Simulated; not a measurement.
# Infrared and Raman lines of Li₂S

Li₂S, cubic, space group Fm3̄m (No. 225), with a = 5.567 Å. Zone-centre modes computed with LDA by linear response. Each line is drawn with a width of 12 cm⁻¹, chosen for the plot; the lines are those of transverse modes, and the longitudinal ones of polar modes lie higher.

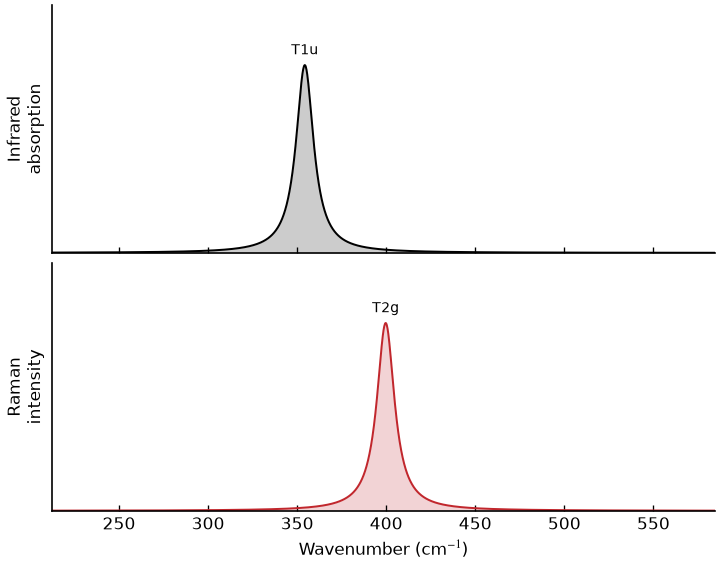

Of the 9 modes at the zone centre three are acoustic. The other 6 lie at two frequencies. Only the T1u mode at 354.3 cm⁻¹ shows in the infrared spectrum. Only the T2g mode at 399.7 cm⁻¹ shows in the Raman spectrum. No mode appears in both spectra, as must be in a crystal with inversion symmetry. The vibrations raise the dielectric constant from 4.01 (electrons alone) to 7.15. By the Lyddane–Sachs–Teller relation the longitudinal partner of the single infrared mode then lies at 473 cm⁻¹.

The run (DFPT phonons and Raman tensors, LDA, Li2S, 3 atoms, k-mesh 8×8×8, cutoff 420 eV) took 27 s on 4 threads of Arm Neoverse V1, shared host.
